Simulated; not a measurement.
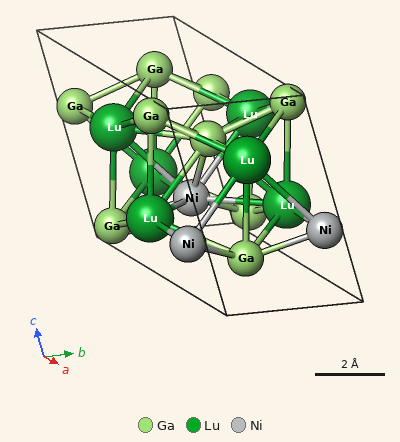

The structure as given in the input (ball-and-stick view of the cell 2 times as large as that of the calculation, set on its symmetry axes, seen slightly off an axis). An atom can appear more than once, as a periodic image.

Single-point calculation, with input and output: Lu₂Ga₃Ni

The run: single-point calculation of Lu₂Ga₃Ni (6 atoms in the cell). Method and program: DFT PBEsol, scalar-relativistic, plane waves, PAW, spin-polarised.

The structure derives from a Materials Project entry. Figures and captions count atoms from 1; the log counts them from 0 in places.

## Input
```yaml
crystal:
  lattice:
    - [5.02068746, -2.15208238, 0.0]
    - [5.02068746, 2.15208238, 0.0]
    - [-4.64838361, 0.0, 5.12017088]
  atoms:
    - { symbol: Ga, position: [0.149196, 0.149196, 0.688782] }
    - { symbol: Ga, position: [0.17549, 0.17549, 0.120438] }
    - { symbol: Ga, position: [0.837995, 0.837995, 0.905632] }
    - { symbol: Lu, position: [0.455597, 0.455597, 0.703472] }
    - { symbol: Lu, position: [0.548414, 0.548414, 0.299009] }
    - { symbol: Ni, position: [0.833308, 0.833308, 0.282666], spin: 0.8 }
basis:
  ecutwfc: 420
kpoints:
  mp_grid: { grid: [6, 6, 4] }
hamiltonian:
  xc: pbesol
scf:
  occupations: { method: gaussian, width: 0.1 }
  lower_state_search: "off"
output:
  forces: true
  stress: true
  eigenvalues: true
  populations: true
magnetization:
  spin_polarized: true
```

Launched with:
```bash
dft run input.yaml --threads 8 --pin off --max-ram 14336MiB --backend cpu --events-out ev --progress --plain --runs-dir out
```

## What the program printed
```
Lu: projections on atomic orbitals take those of the free atom [Kr 4d10] 4f14 5s2 5p6 5d1 6s2, of charge +0.00 (hamiltonian.pseudopotentials.projection_atoms); the dataset's partial waves leave at most 5.1e-5 of an orbital's norm unspanned inside its sphere
Engine: dft, aarch64-unknown-linux-gnu
Pseudopotentials: kind: paw
Pseudopotential: Ga, paw, valence charge 13, recommended cutoff 420 eV (normal), Ga.paw
Pseudopotential: Lu, paw, valence charge 25, recommended cutoff 420 eV (normal), Lu.paw
Pseudopotential: Ni, paw, valence charge 18, recommended cutoff 420 eV (normal), Ni.paw
Functional definition: PBEsol
  exchange = pbesol_x
  correlation = pbesol_c
Crystal: 6 atoms, lattice volume = 110.646 Å³
Basis set: ecut = 420 eV, 2171 PW (Γ), exchange–correlation on 80×80×96 points (8 copies of the dense FFT grid, shifted against one another)
Bands: 65, of which v1, the nominal top of the filled ones, is band 54 counted from 1 (53 counted from 0)
Symmetry: 2 space group operations
Space group: Cm (ITA 8), of the structure as read, at distance tolerance 4.8e-5 Å
Magnetic group: BNS 8.32 (UNI 39), of the structure as read, at distance tolerance 4.8e-5 Å
k-points: 47 of 144 (time reversal used)
Non-local potential: Ga, projectors of the file, l = 0: 2, l = 1: 2, l = 2: 3, l = 3: 1
Non-local potential: Lu, projectors of the file, l = 0: 3, l = 1: 2, l = 2: 2, l = 3: 3
Non-local potential: Ni, projectors of the file, l = 0: 3, l = 1: 2, l = 2: 3, l = 3: 1
PAW form: soft (Blöchl's): semilocal exchange-correlation on the pseudo side does not see the compensation charge
PAW frozen core: Ga, regenerated for the run's functional, and the local potential with it (the file was generated under x = pbe(κ = 0.804, μ = 0.2195149727645171), c = pbe(β = 0.06672455060314922))
PAW frozen core: Lu, regenerated for the run's functional, and the local potential with it (the file was generated under x = pbe(κ = 0.804, μ = 0.2195149727645171), c = pbe(β = 0.06672455060314922))
PAW frozen core: Ni, regenerated for the run's functional, and the local potential with it (the file was generated under x = pbe(κ = 0.804, μ = 0.2195149727645171), c = pbe(β = 0.06672455060314922))
PAW one-centre angular grid: Ga, 590 points (default); XC on 64 Gauss nodes
PAW one-centre angular grid: Lu, 590 points (default); XC on 64 Gauss nodes
PAW one-centre angular grid: Ni, 590 points (default); XC on 64 Gauss nodes
Initial density: superposition of atomic densities (chi_scale 0.1, normalization cell, long waves kept (reshape's long-wave potential 0.00 eV rms))
Starting moments: Σ|m| = 0.8 μB on 1 of 6 sites
Initial wavefunctions: pseudopotential atomic-orbital guess
Functional: x = pbesol(κ = 0.804, μ = 0.12345679012345678), c = pbesol(β = 0.046)
SCF iter   1: F=—  HF=-46262.343012 eV  |F-HF|=—  |Δ(HF+E_count)|=         —  Δρ=3.68e-2 (↑2.98e-2 ↓3.68e-2)  dr2=3.57e0  dr2_m=5.55e-1  M=0.177 μB ∫|m|=0.303 μB  β_m=0.30  ethr=3.10e-3  ⟨swp⟩=5.8  Hψ=26287  notcnv=0  defer=27
preconditioner: auto → Kerker (q_TF=auto, 2.713 Å⁻¹)  [metal: Δε(μ)=0.010 eV  Ē_g=12.890 eV  σ=0.100 eV  W_gap=0.06  n_scr=40 (ndim 8)  ℏωp=34.4 eV  f_vac=0.000  D(μ)=2.97/eV (n_scr^D=16)]
spin=Collinear: Kerker preconditioning applied to the charge; magnetization (m = ρ↑ − ρ↓) channel mixes plain (no charge-response kernel on spin).
SCF iter   2: F=—  HF=-46261.801795 eV  |F-HF|=—  |Δ(HF+E_count)|=   5.41e-1  Δρ=2.47e-2 (↑2.47e-2 ↓2.19e-2)  dr2=1.53e0  dr2_m=3.09e-1  M=0.156 μB ∫|m|=0.283 μB  β_m=0.30  ethr=3.10e-3  ⟨swp⟩=2.6  Hψ=9477  notcnv=0  defer=380
SCF iter   3: F=—  HF=-46261.504795 eV  |F-HF|=—  |Δ(HF+E_count)|=   2.97e-1  Δρ=2.70e-2 (↑7.42e-3 ↓2.70e-2)  dr2=1.04e0  dr2_m=2.25e-1  M=0.109 μB ∫|m|=0.218 μB  β_m=0.30  ethr=1.43e-3  ⟨swp⟩=3.0  Hψ=11377  notcnv=0  defer=380
SCF iter   4: F=—  HF=-46261.405379 eV  |F-HF|=—  |Δ(HF+E_count)|=   9.94e-2  Δρ=1.26e-2 (↑1.26e-2 ↓1.07e-2)  dr2=1.11e-1  dr2_m=1.15e-1  M=0.107 μB ∫|m|=0.213 μB  β_m=0.30  ethr=9.69e-4  ⟨swp⟩=2.6  Hψ=9182  notcnv=0  defer=382
SCF iter   5: F=—  HF=-46261.379900 eV  |F-HF|=—  |Δ(HF+E_count)|=   2.55e-2  Δρ=1.10e-2 (↑1.10e-2 ↓6.07e-3)  dr2=3.72e-2  dr2_m=6.81e-2  M=0.096 μB ∫|m|=0.195 μB  β_m=0.30  ethr=1.04e-4  ⟨swp⟩=2.7  Hψ=13010  notcnv=0  defer=367
SCF iter   6: F=—  HF=-46261.389389 eV  |F-HF|=—  |Δ(HF+E_count)|=   9.49e-3  Δρ=8.65e-3 (↑8.65e-3 ↓5.28e-3)  dr2=1.57e-2  dr2_m=4.76e-2  M=0.078 μB ∫|m|=0.168 μB  β_m=0.30  ethr=3.48e-5  ⟨swp⟩=1.9  Hψ=8387  notcnv=0  defer=367
SCF iter   7: F=—  HF=-46261.389888 eV  |F-HF|=—  |Δ(HF+E_count)|=   4.99e-4  Δρ=5.96e-3 (↑5.96e-3 ↓5.69e-3)  dr2=5.71e-4  dr2_m=3.43e-2  M=0.063 μB ∫|m|=0.143 μB  β_m=0.30  ethr=1.47e-5  ⟨swp⟩=2.1  Hψ=11165  notcnv=0  defer=367
SCF iter   8: F=—  HF=-46261.391684 eV  |F-HF|=—  |Δ(HF+E_count)|=   1.80e-3  Δρ=5.25e-3 (↑4.54e-3 ↓5.25e-3)  dr2=5.71e-4  dr2_m=2.42e-2  M=0.051 μB ∫|m|=0.122 μB  β_m=0.30  ethr=5.33e-7  ⟨swp⟩=3.0  Hψ=14181  notcnv=0  defer=365
SCF iter   9: F=—  HF=-46261.394392 eV  |F-HF|=—  |Δ(HF+E_count)|=   2.71e-3  Δρ=4.61e-3 (↑3.60e-3 ↓4.61e-3)  dr2=1.08e-3  dr2_m=1.71e-2  M=0.042 μB ∫|m|=0.105 μB  β_m=0.30  ethr=5.33e-7  ⟨swp⟩=2.6  Hψ=11203  notcnv=0  defer=365
Mixer restart at iter 9: flushing history
spin-set hold released at iteration 9 (site moments contracting): the magnetisation degrees of freedom join the quasi-Newton model from the next iteration; the mixer history was flushed
SCF iter  10: F=—  HF=-46261.395388 eV  |F-HF|=—  |Δ(HF+E_count)|=   9.96e-4  Δρ=3.66e-3 (↑3.66e-3 ↓3.16e-3)  dr2=1.83e-4  dr2_m=1.18e-2  M=0.035 μB ∫|m|=0.090 μB  β_m=0.65  ethr=5.33e-7  ⟨swp⟩=2.0  Hψ=9355  notcnv=0  defer=365
SCF iter  11: F=—  HF=-46261.404149 eV  |F-HF|=—  |Δ(HF+E_count)|=   8.76e-3  Δρ=6.94e-3 (↑3.67e-3 ↓6.94e-3)  dr2=9.69e-2  dr2_m=2.72e-3  M=0.013 μB ∫|m|=0.044 μB  β_m=0.15  ethr=1.71e-7  ⟨swp⟩=3.8  Hψ=16603  notcnv=0  defer=365  recentre
SCF iter  12: F=—  HF=-46261.396545 eV  |F-HF|=—  |Δ(HF+E_count)|=   7.60e-3  Δρ=2.55e-3 (↑2.55e-3 ↓2.24e-3)  dr2=6.62e-5  dr2_m=5.81e-3  M=0.024 μB ∫|m|=0.066 μB  β_m=0.41  ethr=1.71e-7  ⟨swp⟩=4.0  Hψ=16798  notcnv=0  defer=360
SCF iter  13: F=—  HF=-46261.397682 eV  |F-HF|=—  |Δ(HF+E_count)|=   1.14e-3  Δρ=2.66e-4 (↑2.66e-4 ↓1.92e-4)  dr2=1.79e-4  dr2_m=5.53e-6  M=-0.001 μB ∫|m|=0.006 μB  β_m=0.56  ethr=6.19e-8  ⟨swp⟩=3.0  Hψ=14749  notcnv=0  defer=358
SCF iter  14: F=—  HF=-46261.397685 eV  |F-HF|=—  |Δ(HF+E_count)|=   2.93e-6  Δρ=1.23e-4 (↑1.23e-4 ↓9.79e-5)  dr2=4.22e-5  dr2_m=1.30e-6  M=-0.001 μB ∫|m|=0.003 μB  β_m=0.66  ethr=6.19e-8  ⟨swp⟩=1.7  Hψ=7579  notcnv=0  defer=358
SCF iter  15: F=—  HF=-46261.397686 eV  |F-HF|=—  |Δ(HF+E_count)|=   1.60e-6  Δρ=3.23e-5 (↑2.15e-5 ↓3.23e-5)  dr2=2.02e-6  dr2_m=1.64e-7  M=-0.000 μB ∫|m|=0.001 μB  β_m=0.55  ethr=3.94e-8  ⟨swp⟩=2.0  Hψ=8653  notcnv=0  defer=358
SCF iter  16: F=—  HF=-46261.397686 eV  |F-HF|=—  |Δ(HF+E_count)|=   2.51e-7  Δρ=3.38e-5 (↑2.52e-5 ↓3.38e-5)  dr2=2.74e-6  dr2_m=8.55e-8  M=-0.000 μB ∫|m|=0.001 μB  β_m=0.78  ethr=1.89e-9  ⟨swp⟩=2.4  Hψ=11101  notcnv=0  defer=358
iter 17 did not close the SCF: its close was put off for a magnetic moment that had not settled (scf_convergence_deferred on its scf_iter line)
SCF iter  17: F=-46261.397686 eV  HF=-46261.397686 eV  |F-HF|=8.95e-9  |Δ(HF+E_count)|=   1.64e-7  Δρ=4.79e-6 (↑1.96e-6 ↓4.79e-6)  dr2=1.47e-8  dr2_m=9.38e-9  M=-0.000 μB ∫|m|=0.000 μB  β_m=0.75  ethr=9.35e-11  ⟨swp⟩=13.2  Hψ=40842  notcnv=0
iter 18 did not close the SCF: its close was put off for a magnetic moment that had not settled (scf_convergence_deferred on its scf_iter line)
SCF iter  18: F=-46261.397686 eV  HF=-46261.397686 eV  |F-HF|=4.93e-9  |Δ(HF+E_count)|=   1.56e-8  Δρ=2.11e-6 (↑2.11e-6 ↓1.24e-6)  dr2=7.81e-9  dr2_m=7.98e-10  M=-0.000 μB ∫|m|=0.000 μB  β_m=0.87  ethr=1.37e-11  ⟨swp⟩=2.8  Hψ=23554  notcnv=0
iter 19 did not close the SCF: its close was put off for a magnetic moment that had not settled (scf_convergence_deferred on its scf_iter line)
SCF iter  19: F=-46261.397686 eV  HF=-46261.397686 eV  |F-HF|=3.27e-9  |Δ(HF+E_count)|=   2.83e-9  Δρ=7.49e-7 (↑7.49e-7 ↓5.27e-7)  dr2=1.12e-9  dr2_m=1.11e-10  M=-0.000 μB ∫|m|=0.000 μB  β_m=0.68  ethr=7.30e-12  ⟨swp⟩=2.7  Hψ=23642  notcnv=0
SCF iter  20: F=-46261.397686 eV  HF=-46261.397686 eV  |F-HF|=4.37e-11  |Δ(HF+E_count)|=  5.68e-10  Δρ=2.11e-7 (↑2.11e-7 ↓2.02e-7)  dr2=4.21e-11  dr2_m=2.84e-11  M=-0.000 μB ∫|m|=0.000 μB  ethr=1.05e-12  ⟨swp⟩=2.0  Hψ=23131  notcnv=0
WARN: the starting moments were not kept: the SCF closed with an absolute magnetisation of 1.7e-5 μB, where they sum to 0.8 μB in size (1 site). That is at most 0.1 of that sum. Measured as dr2_m measures the in/out step, that magnetisation stands 1.6e-11 eV from none, at or under the dr2_threshold of 1.0e-7 eV: it is no larger than a step whose dr2_m would equal this threshold. The system may hold no moment; this SCF shows only that its start led to no more than that. To try another start: raise the starting moments (crystal.atoms[].spin, magnetization.per_species, magnetization.initial_magnetization, or on a non-collinear deck that types none of these the spinor_matrix: blocks that start its atoms; where the total moment is fixed, keep their sum and leave initial_magnetization as it is; typed ones take the place of any that the run laid by itself, positive ones on a crystal's lanthanoids without a Hubbard term where scf.initial_density.shell_occupations: [] is typed) or, if the notice of its spin-set hold's release reads "site moments contracting" or "site moments show no strong build", lengthen the hold (scf.mixing.spin_hold: { on: { confirm: 4 } }). Each may lead to a state that holds a moment. A second SCF, from the converged charge density, with the starting moments and any scf.initial_density.shell_occupations laid on it anew, would have followed, and was not run: the deck does not ask for one (magnetization.retry_lost_moments is false, the default). To let it run, set magnetization.retry_lost_moments: true and run the deck again, where that key's refused combinations let it; where memory then withholds it, that run's warning says so.
SCF 1 converged in 20 iterations: F = -46261.397686 eV  dr2 = 4.21e-11
  greatest PAW one-centre occupation: 1.001 electrons in one spin orbital (limit 2), on the Ni atom at site 5 (counted from 0), in its partial waves of l = 1
```

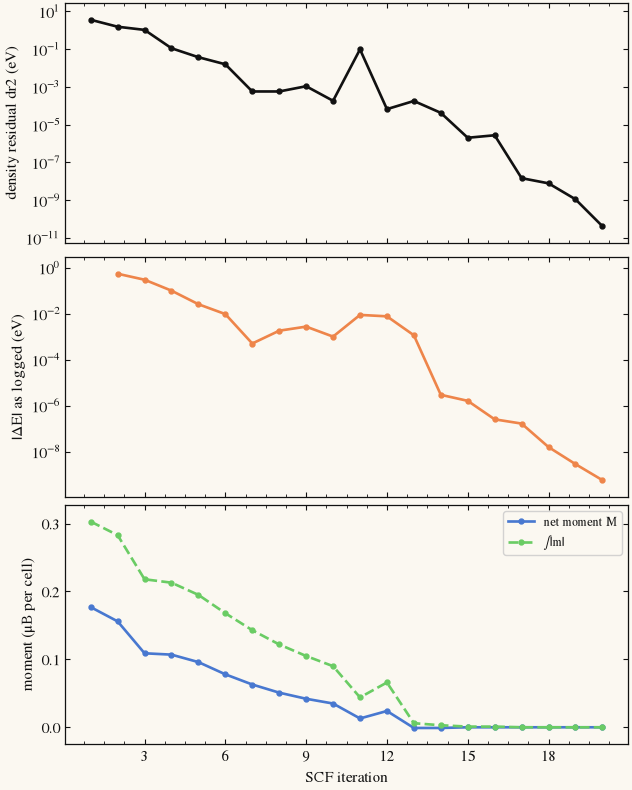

Convergence of the self-consistent field: density residual dr2, size of the energy change and magnetic moment against the SCF iteration. The residual falls unevenly and jumps up by a factor of two or more 2 times on the way down. The net moment goes from 0.2 to 0.0 μB per cell, and ∫|m| falls to zero.

```
SCF converged after 20 iterations
Magnetization: -0.0000 μB (53.5000 up, 53.5000 down)
Absolute magnetization: 0.0000 μB (∫|ρ↑−ρ↓|, with the PAW one-centre terms)
Spin contamination: 0.0000 ħ² per cell (⟨S²⟩ above its minimum at these occupations)
Per-site moments (μB) at R_I (Å): [(-2.270895089037683e-7, 1.008131734534752), (-3.8665495211361685e-8, 1.0113679892838634), (-2.8879821663500184e-7, 1.0639328092449083), (-2.426206140330478e-6, 1.2157492929554912), (-1.6803098617737478e-6, 1.2118787762572918), (1.0055881043050648e-6, 1.008131734534752)]
Free energy (F): -46261.397686 eV
Harris-Foulkes:  -46261.397686 eV  (|F-HF|=4.37e-11)
Internal energy: -46261.381454 eV  (E = F + TS)
E sigma→0 (E₀):  -46261.389570 eV
Entropy (-TS):   -0.016232 eV (-2.705 meV/atom)
Fermi energy:    13.966294 eV
--- Per-component energies (eV) ---
  E_band       = -283.406605
  E_kinetic    = 1471.988096
  E_local      = -21983.971928  (includes V_loc(G=0)·N_el)
  E_nonlocal   = 3071.070700
  E_hartree    = 9504.626786
  E_xc         = -726.776389
  E_vxc        = -803.412841  (∫ρ·V_xc dr)
  E_paw        = -21947.905323  (= ΣΔE_a)
  E_vpaw       = -1048.335124  (= ΣTr[D̂ρ^β])
  E_aug_tail   = 0.000206  (compensation charges beyond the density's cutoff)
  E_ewald      = -15655.584159
  E_core_change = 5.170558  (= ΣΔE_core)
  E_smearing   = -0.016232  (= −TS)
  E_closure    = -0.000000  (closes the sum)
  Σ components = -46261.397686   (vs F -46261.397686, Δ=0.00e0)
--- Forces (eV/Å), atoms counted from 1 ---
  atom   1  Ga     0.00639827    -0.00000000    -0.18997998
  atom   2  Ga     0.03070991    -0.00000000     0.08133479
  atom   3  Ga    -0.13680948     0.00000000     0.06095803
  atom   4  Lu     0.13262124     0.00000000     0.08991152
  atom   5  Lu     0.00178343    -0.00000000    -0.02142628
  atom   6  Ni    -0.03470326     0.00000000    -0.02079792
  max |Σ_I F_I| component: 1.67e-7 eV/Å
--- Stress (GPa, compression-positive) ---
       -4.521258       0.000000      -0.170944
        0.000000      -4.815660      -0.000000
       -0.170944      -0.000000      -4.244258
  P = ⅓ Tr σ = -4.5271 GPa (-45.271 kbar)
--- Band table (eV; the first three rows and the last of 94) ---
  k-point 0 ↑: bands = ["-88.6727", "-49.2680", "-49.2045", "-49.1770", "-42.1522", "-42.1392", "-12.9684", "-12.9100", "-12.8202", "-12.8103", "-12.8080", "-12.7335", "-0.7688", "-0.7073", "-0.7026", "-0.6609", "-0.6086", "-0.5517", "-0.5032", "-0.4859", "-0.4740", "-0.4324", "-0.3635", "-0.3421", "-0.3342", "-0.3272", "-0.3116", "4.0072", "7.9120", "8.9405", "9.0474", "9.0522", "9.0528", "9.0559", "9.0585", "9.0616", "9.0657", "9.0680", "9.0704", "9.0733", "9.0935", "9.0949", "9.1029", "9.9811", "10.8791", "11.4418", "11.5332", "11.9915", "12.0242", "12.4882", "12.7373", "12.9736", "13.3374", "13.6799", "14.3514", "15.0825", "15.8016", "16.6963", "17.6959", "17.9351", "18.2152", "18.4468", "19.0898", "19.3734", "19.6345"]
  k-point 1 ↑: bands = ["-88.6727", "-49.2680", "-49.2045", "-49.1770", "-42.1511", "-42.1403", "-12.9493", "-12.9098", "-12.8264", "-12.8110", "-12.8017", "-12.7567", "-0.7688", "-0.7089", "-0.7008", "-0.6629", "-0.6106", "-0.5487", "-0.5001", "-0.4858", "-0.4738", "-0.4328", "-0.3630", "-0.3425", "-0.3403", "-0.3297", "-0.3118", "4.3571", "7.3189", "8.9459", "9.0413", "9.0457", "9.0495", "9.0522", "9.0542", "9.0619", "9.0668", "9.0674", "9.0710", "9.0733", "9.0892", "9.0911", "9.1004", "9.7915", "10.9057", "11.4362", "11.6760", "12.0053", "12.1462", "12.5372", "12.5628", "13.2035", "13.7312", "13.7554", "14.4015", "15.2588", "15.8877", "16.0995", "16.7506", "17.6356", "17.6388", "18.6062", "19.3792", "19.5424", "20.1217"]
  k-point 2 ↑: bands = ["-88.6727", "-49.2680", "-49.2045", "-49.1770", "-42.1496", "-42.1417", "-12.9323", "-12.8978", "-12.8304", "-12.8189", "-12.7977", "-12.7825", "-0.7688", "-0.7102", "-0.6990", "-0.6649", "-0.6141", "-0.5435", "-0.4993", "-0.4843", "-0.4737", "-0.4331", "-0.3627", "-0.3467", "-0.3430", "-0.3322", "-0.3121", "4.9216", "6.4734", "8.9609", "9.0414", "9.0424", "9.0435", "9.0449", "9.0538", "9.0648", "9.0649", "9.0692", "9.0745", "9.0777", "9.0827", "9.0856", "9.0985", "9.9996", "10.5228", "11.7063", "11.8455", "11.9794", "12.1644", "12.6064", "12.6155", "12.8209", "13.9857", "14.0866", "14.1617", "15.2770", "15.3368", "16.9477", "17.0443", "17.4727", "17.8568", "18.1680", "18.7141", "19.2875", "19.5939"]
  k-point 46 ↓: bands = ["-88.6727", "-49.2680", "-49.2045", "-49.1770", "-42.1491", "-42.1422", "-12.9429", "-12.8865", "-12.8324", "-12.8254", "-12.7957", "-12.7783", "-0.7722", "-0.7265", "-0.6977", "-0.6701", "-0.6182", "-0.5266", "-0.5046", "-0.4876", "-0.4758", "-0.4231", "-0.3645", "-0.3424", "-0.3373", "-0.3287", "-0.3143", "5.1859", "6.1102", "8.9898", "9.0368", "9.0404", "9.0436", "9.0484", "9.0534", "9.0583", "9.0685", "9.0730", "9.0779", "9.0824", "9.0880", "9.0900", "9.0963", "10.0145", "11.1434", "11.2613", "11.4156", "11.9014", "12.0818", "12.6137", "12.7923", "13.0658", "13.5852", "14.0589", "14.2219", "15.5048", "15.7287", "17.1627", "17.2871", "17.4147", "18.1038", "18.4633", "18.9333", "19.0656", "19.7119"]
--- Löwdin populations: 6 sites ---
  site symbol       q [e]    m [muB]
     0     Ga     13.4098    -0.0000
     1     Ga     13.5151    -0.0000
     2     Ga     13.3301    -0.0000
     3     Lu     24.5545    -0.0000
     4     Lu     24.5572    -0.0000
     5     Ni     17.4011     0.0000
  spilling = 0.002170 (of n_electrons = 107.000000)
```

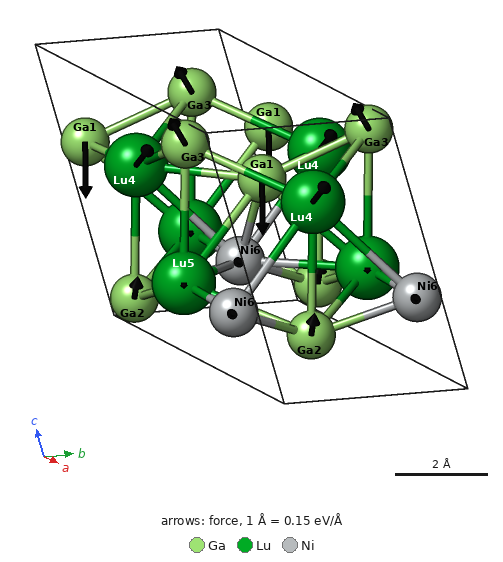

Forces on the atoms as black arrows (ball-and-stick view of the cell 2 times as large as that of the calculation, set on its symmetry axes, seen slightly off an axis; atoms are numbered from 1 in the order of the input). The largest act on Ga1 (0.19 eV/Å); Lu4 (0.16 eV/Å); Ga3 (0.15 eV/Å); Ga2 (0.09 eV/Å). The geometry is not a stationary point of this energy.

## Key numbers

- outcome: converged
- space group (tolerance 0.01 Å): Cm (8)
- electrons treated: 107
- free energy: −46261.3977 eV
- Fermi energy: 13.966 eV
- gap on the k-point mesh: none (metallic)
- net moment of the cell: 0.00 μB
- integrated absolute moment: 0.00 μB
- pressure: −4.53 GPa
- largest force (length of the vector): 0.190 eV/Å
- hardware: 8 threads of Arm Neoverse V2, 24 GiB of memory available, shared host
- wall time: 23 s (CPU time 2.8 min)
- peak memory: 0.97 GiB

The electronic state found may not be the lowest one. The program warns: some starting moments were not kept.
